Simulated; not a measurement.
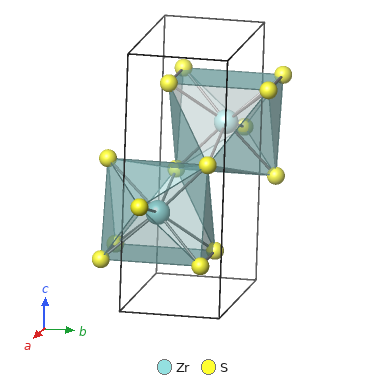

System: ZrS₃, space group P2_1/m (No. 11). The picture shows the cell.

Structure:
```yaml
crystal:
  lattice:
    - [5.18506, 0.00000, 0.00000]
    - [0.00000, 3.64972, 0.00000]
    - [-1.19675, 0.00000, 9.16937]
  atoms:
    - { symbol: Zr, position: [0.28476, 0.75000, 0.65078] }
    - { symbol: Zr, position: [0.71524, 0.25000, 0.34922] }
    - { symbol: S, position: [0.87430, 0.75000, 0.17768] }
    - { symbol: S, position: [0.12570, 0.25000, 0.82232] }
    - { symbol: S, position: [0.23777, 0.25000, 0.44723] }
    - { symbol: S, position: [0.76223, 0.75000, 0.55277] }
    - { symbol: S, position: [0.52418, 0.25000, 0.82169] }
    - { symbol: S, position: [0.47582, 0.75000, 0.17831] }
```

Computed with an electronic-structure code: energy, stress and cell of a relaxed crystal along a series of strains, atoms and what the cell freedom names relaxed within the symmetry; plane waves with PAW datasets, Γ-centred k mesh; energies extrapolated to zero smearing. Level: r2SCAN, no spin polarisation.

```csv
setting,value
wave cutoff,500 eV
k mesh,6×8×4
occupations,Gaussian
smearing width,0.02 eV
strain kind,shear ca
cell freedom,"cell held, c moved along a by strain times its height"
```

Describe the result: the energy change against strain. The strain takes the values −2, −1, 0, 1, 2 %.

The energy change is 0.17 meV/atom at strain −2 % and 0.18 meV/atom at 2 %; the lowest computed point is at strain 0 % (0.00 meV/atom), and no other minimum shows.

```tsv
strain (%)	energy change (meV/atom)
-2	0.17
-1	0.05
0	0.00
1	0.05
2	0.18
```

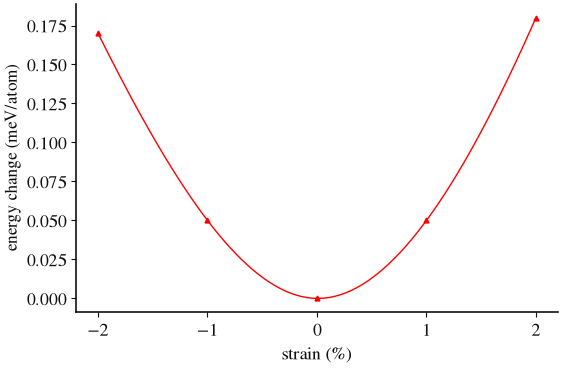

Wall time of the runs with 8 atoms in the input: r2SCAN single point, 23 s on 2 threads of Arm Neoverse V2; r2SCAN relaxation (4 runs), 75 s to 1.9 min each on 2 threads of Intel Xeon Platinum 8488C (Sapphire Rapids). Launch command: `dft run input.yaml --threads 2 --pin off --max-ram 5120MiB --backend cpu --events-out ev --progress --plain --runs-dir out`. Each time covers all that its run computed. The hosts were shared, and the program was a development build.
